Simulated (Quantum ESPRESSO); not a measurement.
# Fields calculation, with input and output: BiSbSe5 (part 1 of 2)

- system: BiSbSe5 (P4/mmm, 7 atoms in the cell)
- method: Kohn-Sham DFT of a periodic cell, optB86b-vdW, SSSP 1.3 efficiency PBE, no spin polarisation (Quantum ESPRESSO 7.5)

The structure was made by swapping elements on the sites of another compound; it need not be a known phase.

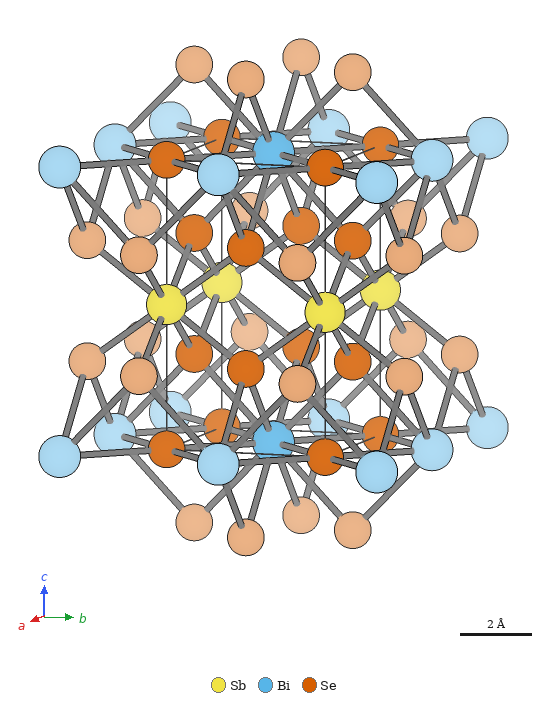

Fig. 1: The input geometry (ball-and-stick view of the cell of the calculation, seen slightly off an axis; neighbours outside the cell are drawn fainter). An atom can appear more than once, as a periodic image.

**Input file**
```
&CONTROL
  calculation = 'scf'
  prefix = 'pwscf'
  outdir = './tmp'
  pseudo_dir = './pseudo'
  tprnfor = .true.
  tstress = .true.
  disk_io = 'low'
/
&SYSTEM
  ibrav = 0
  nat = 7
  ntyp = 3
  ecutwfc = 55
  ecutrho = 440
  nbnd = 40
  input_dft = 'vdw-df-ob86'
  occupations = 'smearing'
  smearing = 'fd'
  degauss = 0.01469973
/
&ELECTRONS
  conv_thr = 1.4d-09
  electron_maxstep = 120
  mixing_beta = 0.5
  mixing_mode = 'local-TF'
/
ATOMIC_SPECIES
Sb   121.7600 sb_pbe_v1.4.uspp.F.UPF
Bi   208.9804 Bi_pbe_v1.uspp.F.UPF
Se    78.9710 Se_pbe_v1.uspp.F.UPF
CELL_PARAMETERS angstrom
   4.7424694000    0.0000000000    0.0000000000
   0.0000000000    4.7424694000    0.0000000000
   0.0000000000    0.0000000000    8.2593926500
ATOMIC_POSITIONS crystal
Sb     0.0000000000    0.0000000000    0.5000000000
Bi     0.5000000000    0.5000000000    0.0000000000
Se     0.0000000000    0.5000000000    0.2909876100
Se     0.0000000000    0.5000000000    0.7090123900
Se     0.5000000000    0.0000000000    0.2909876100
Se     0.5000000000    0.0000000000    0.7090123900
Se     0.0000000000    0.0000000000    0.0000000000
K_POINTS automatic
3 3 2 0 0 0
```

**File pp_density.in**
```
&INPUTPP
  prefix = 'pwscf'
  outdir = './tmp'
  filplot = 'density.dat'
  plot_num = 0
/
&PLOT
  nfile = 1
  filepp(1) = 'density.dat'
  iflag = 3
  output_format = 6
  fileout = 'density.cube'
/
```

**File pp_potential.in**
```
&INPUTPP
  prefix = 'pwscf'
  outdir = './tmp'
  filplot = 'potential.dat'
  plot_num = 11
/
&PLOT
  nfile = 1
  filepp(1) = 'potential.dat'
  iflag = 3
  output_format = 6
  fileout = 'potential.cube'
/
```

**File pp_potential_ks.in**
```
&INPUTPP
  prefix = 'pwscf'
  outdir = './tmp'
  filplot = 'potential_ks.dat'
  plot_num = 1
/
&PLOT
  nfile = 1
  filepp(1) = 'potential_ks.dat'
  iflag = 3
  output_format = 6
  fileout = 'potential_ks.cube'
/
```

Launched with:
```bash
OMP_NUM_THREADS=1 pw.x -in pw.in > pw.out
OMP_NUM_THREADS=1 pp.x -in pp_density.in > pp_density.out
OMP_NUM_THREADS=1 pp.x -in pp_potential.in > pp_potential.out
OMP_NUM_THREADS=1 pp.x -in pp_potential_ks.in > pp_potential_ks.out
```

**Output**
```
This program is part of the open-source Quantum ESPRESSO suite
     for quantum simulation of materials; please cite
         "P. Giannozzi et al., J. Phys.:Condens. Matter 21 395502 (2009);
         "P. Giannozzi et al., J. Phys.:Condens. Matter 29 465901 (2017);
         "P. Giannozzi et al., J. Chem. Phys. 152 154105 (2020);
          URL
     in publications or presentations arising from this work. More details at

     IMPORTANT: XC functional enforced from input :
     Exchange-correlation= VDW-DF-OB86
                           (   1   4  24   0   1   0   0)
     Any further DFT definition will be discarded
     Please, verify this is what you really want

     Message from routine setup:
     using ibrav=0 with symmetry is DISCOURAGED, use correct ibrav instead

     G-vector sticks info
     --------------------
     sticks:   dense  smooth     PW     G-vecs:    dense   smooth      PW
     Sum        2801    1405    385               195225    69093   10023

     Using Slab Decomposition

     bravais-lattice index     =            0
     lattice parameter (alat)  =       8.9620  a.u.
     unit-cell volume          =    1253.5850 (a.u.)^3
     number of atoms/cell      =            7
     number of atomic types    =            3
     number of electrons       =        60.00
     number of Kohn-Sham states=           40
     kinetic-energy cutoff     =      55.0000  Ry
     charge density cutoff     =     440.0000  Ry
     scf convergence threshold =      1.4E-09
     mixing beta               =       0.5000
     number of iterations used =            8  local-TF  mixing
     Exchange-correlation= VDW-DF-OB86
                           (   1   4  24   0   1   0   0)

     celldm(1)=   8.961968  celldm(2)=   0.000000  celldm(3)=   0.000000
     celldm(4)=   0.000000  celldm(5)=   0.000000  celldm(6)=   0.000000

     crystal axes: (cart. coord. in units of alat)
               a(1) = (   1.000000   0.000000   0.000000 )
               a(2) = (   0.000000   1.000000   0.000000 )
               a(3) = (   0.000000   0.000000   1.741581 )

     reciprocal axes: (cart. coord. in units 2 pi/alat)
               b(1) = (  1.000000  0.000000  0.000000 )
               b(2) = (  0.000000  1.000000  0.000000 )
               b(3) = (  0.000000  0.000000  0.574191 )

     PseudoPot. # 1 for Sb read from file:
     sb_pbe_v1.4.uspp.F.UPF
     Pseudo is Ultrasoft + core correction, Zval = 15.0
     Generated by new atomic code, or converted to UPF format
     Using radial grid of  891 points,  6 beta functions with:
                l(1) =   0
                l(2) =   0
                l(3) =   1
                l(4) =   1
                l(5) =   2
                l(6) =   2
     Q(r) pseudized with  8 coefficients,  rinner =    1.350   1.350   1.350
                                                       1.350   1.350

     PseudoPot. # 2 for Bi read from file:
     Bi_pbe_v1.uspp.F.UPF
     Pseudo is Ultrasoft + core correction, Zval = 15.0
     Generated by new atomic code, or converted to UPF format
     Using radial grid of  899 points,  6 beta functions with:
                l(1) =   0
                l(2) =   0
                l(3) =   1
                l(4) =   1
                l(5) =   2
                l(6) =   2
     Q(r) pseudized with  6 coefficients,  rinner =    1.000   1.000   1.000
                                                       1.000   1.000

     PseudoPot. # 3 for Se read from file:
     Se_pbe_v1.uspp.F.UPF
     Pseudo is Ultrasoft + core correction, Zval =  6.0
     Generated by new atomic code, or converted to UPF format
     Using radial grid of  877 points,  6 beta functions with:
                l(1) =   0
                l(2) =   0
                l(3) =   1
                l(4) =   1
                l(5) =   2
                l(6) =   2
     Q(r) pseudized with  8 coefficients,  rinner =    1.300   1.300   1.300
                                                       1.300   1.300

     atomic species   valence    mass     pseudopotential
     Sb               15.00   121.76000     Sb( 1.00)
     Bi               15.00   208.98040     Bi( 1.00)
     Se                6.00    78.97100     Se( 1.00)

     16 Sym. Ops., with inversion, found

   Cartesian axes

     site n.     atom                  positions (alat units)
         1        Sb     tau(   1) = (   0.0000000   0.0000000   0.8707903  )
         2        Bi     tau(   2) = (   0.5000000   0.5000000   0.0000000  )
         3        Se     tau(   3) = (   0.0000000   0.5000000   0.5067784  )
         4        Se     tau(   4) = (   0.0000000   0.5000000   1.2348022  )
         5        Se     tau(   5) = (   0.5000000   0.0000000   0.5067784  )
         6        Se     tau(   6) = (   0.5000000   0.0000000   1.2348022  )
         7        Se     tau(   7) = (   0.0000000   0.0000000   0.0000000  )

     number of k points=     6  Fermi-Dirac smearing, width (Ry)=  0.0147
                       cart. coord. in units 2pi/alat
        k(    1) = (   0.0000000   0.0000000   0.0000000), wk =   0.1111111
        k(    2) = (   0.0000000   0.0000000  -0.2870955), wk =   0.1111111
        k(    3) = (   0.0000000   0.3333333   0.0000000), wk =   0.4444444
        k(    4) = (   0.0000000   0.3333333  -0.2870955), wk =   0.4444444
        k(    5) = (   0.3333333   0.3333333   0.0000000), wk =   0.4444444
        k(    6) = (   0.3333333   0.3333333  -0.2870955), wk =   0.4444444

     Dense  grid:   195225 G-vectors     FFT dimensions: (  60,  60, 108)

     Smooth grid:    69093 G-vectors     FFT dimensions: (  45,  45,  75)

     Initial potential from superposition of free atoms

     starting charge      57.9996, renormalised to      60.0000

     negative rho (up, down):  4.073E-02 0.000E+00

     %%%%%%%%%%%%%%%%%%%%%%%%%%%%%%%%%%%%%%%%%%%%%%%%%%%%%%%%%%%%%%%%%%%%%%%%
     %                                                                      %
     % You are using vdW-DF, which was implemented by the Thonhauser group. %
     % Please cite the following two papers that made this development      %
     % possible and the two reviews that describe the various versions:     %
     %                                                                      %
     %   T. Thonhauser et al., PRL 115, 136402 (2015).                      %
     %   T. Thonhauser et al., PRB 76, 125112 (2007).                       %
     %   K. Berland et al., Rep. Prog. Phys. 78, 066501 (2015).             %
     %   D.C. Langreth et al., J. Phys.: Condens. Matter 21, 084203 (2009). %
     %                                                                      %
     % If you are calculating stress with vdW-DF, please also cite:         %
     %                                                                      %
     %   R. Sabatini et al., J. Phys.: Condens. Matter 24, 424209 (2012).   %
     %                                                                      %
     %%%%%%%%%%%%%%%%%%%%%%%%%%%%%%%%%%%%%%%%%%%%%%%%%%%%%%%%%%%%%%%%%%%%%%%%

     %%%%%%%%%%%%%%%%%%%%%%%%%%%%%%%%%%%%%%%%%%%%%%%%%%%%%%%%%%%%%%%%%%%%%%%%
     %                                                                      %
     %  vdW-DF NEWS:                                                        %
     %                                                                      %
     %  * vdW-DF3 is now available. DOI: 10.1021/acs.jctc.0c00471           %
     %    use with input_dft = 'vdW-DF3-opt1' or 'vdW-DF3-opt2'             %
     %                                                                      %
     %  * Unscreened and range-separated hybrid vdW-DF-cx functionals       %
     %    DOI: 10.1063/1.4986522 and 10.1088/1361-648X/ac2ad2               %
     %    use with input_dft = 'vdW-DF-cx0'    and 'vdW-DF-ahcx'            %
     %  * Unscreened and range-separated hybrid vdW-DF2-b86r functionals    %
     %    DOI: 10.1063/1.4986522 and DOI: 10.1103/PhysRevX.12.041003        %
     %    use with input_dft = 'vdW-DF2-br0' and 'vdW-DF2-ahbr'             %
     %                                                                      %
     %%%%%%%%%%%%%%%%%%%%%%%%%%%%%%%%%%%%%%%%%%%%%%%%%%%%%%%%%%%%%%%%%%%%%%%%

     Starting wfcs are   38 randomized atomic wfcs +    2 random wfcs

     Self-consistent Calculation

     iteration #  1     ecut=    55.00 Ry     beta= 0.50
     Davidson diagonalization with overlap
     ethr =  1.00E-02,  avg # of iterations =  6.5

     negative rho (up, down):  3.596E-02 0.000E+00

     total energy              =    -587.60366417 Ry
     estimated scf accuracy    <       0.86980538 Ry

     iteration #  2     ecut=    55.00 Ry     beta= 0.50
     Davidson diagonalization with overlap
     ethr =  1.45E-03,  avg # of iterations =  1.0

     negative rho (up, down):  3.258E-02 0.000E+00

     total energy              =    -587.39473449 Ry
     estimated scf accuracy    <       0.40068779 Ry

     iteration #  3     ecut=    55.00 Ry     beta= 0.50
     Davidson diagonalization with overlap
     ethr =  6.68E-04,  avg # of iterations =  2.0

     negative rho (up, down):  3.729E-02 0.000E+00

     total energy              =    -587.47441895 Ry
     estimated scf accuracy    <       0.01328689 Ry

     iteration #  4     ecut=    55.00 Ry     beta= 0.50
     Davidson diagonalization with overlap
     ethr =  2.21E-05,  avg # of iterations =  8.5

     negative rho (up, down):  3.981E-02 0.000E+00

     total energy              =    -587.47404514 Ry
     estimated scf accuracy    <       0.00314504 Ry

     iteration #  5     ecut=    55.00 Ry     beta= 0.50
     Davidson diagonalization with overlap
     ethr =  5.24E-06,  avg # of iterations =  6.7

     negative rho (up, down):  3.948E-02 0.000E+00

     total energy              =    -587.47450357 Ry
     estimated scf accuracy    <       0.00007272 Ry

     iteration #  6     ecut=    55.00 Ry     beta= 0.50
     Davidson diagonalization with overlap
     c_bands:  1 eigenvalues not converged
     ethr =  1.21E-07,  avg # of iterations =  8.2

     negative rho (up, down):  3.926E-02 0.000E+00

     total energy              =    -587.47461036 Ry
     estimated scf accuracy    <       0.00001487 Ry

     iteration #  7     ecut=    55.00 Ry     beta= 0.50
     Davidson diagonalization with overlap
     ethr =  2.48E-08,  avg # of iterations =  5.5

     negative rho (up, down):  3.930E-02 0.000E+00

     total energy              =    -587.47461288 Ry
     estimated scf accuracy    <       0.00000084 Ry

     iteration #  8     ecut=    55.00 Ry     beta= 0.50
     Davidson diagonalization with overlap
     ethr =  1.40E-09,  avg # of iterations =  4.5

     negative rho (up, down):  3.932E-02 0.000E+00

     total energy              =    -587.47461318 Ry
     estimated scf accuracy    <       0.00000015 Ry

     iteration #  9     ecut=    55.00 Ry     beta= 0.50
     Davidson diagonalization with overlap
     ethr =  2.55E-10,  avg # of iterations =  2.7

     negative rho (up, down):  3.931E-02 0.000E+00

     total energy              =    -587.47461321 Ry
     estimated scf accuracy    <       0.00000001 Ry

     iteration # 10     ecut=    55.00 Ry     beta= 0.50
     Davidson diagonalization with overlap
     ethr =  2.15E-11,  avg # of iterations =  5.0

     negative rho (up, down):  3.931E-02 0.000E+00

     total energy              =    -587.47461321 Ry
     estimated scf accuracy    <          2.5E-09 Ry

     iteration # 11     ecut=    55.00 Ry     beta= 0.50
     Davidson diagonalization with overlap
     ethr =  4.22E-12,  avg # of iterations =  4.2

     negative rho (up, down):  3.931E-02 0.000E+00

     End of self-consistent calculation

          k = 0.0000 0.0000 0.0000 (  8649 PWs)   bands (ev):
```

Cost: the Quantum ESPRESSO run behind this (7 atoms in its input) took 6.1 min (wall time) on one thread of Intel Xeon Platinum 8488C (Sapphire Rapids). The host was shared, so the time is rough.
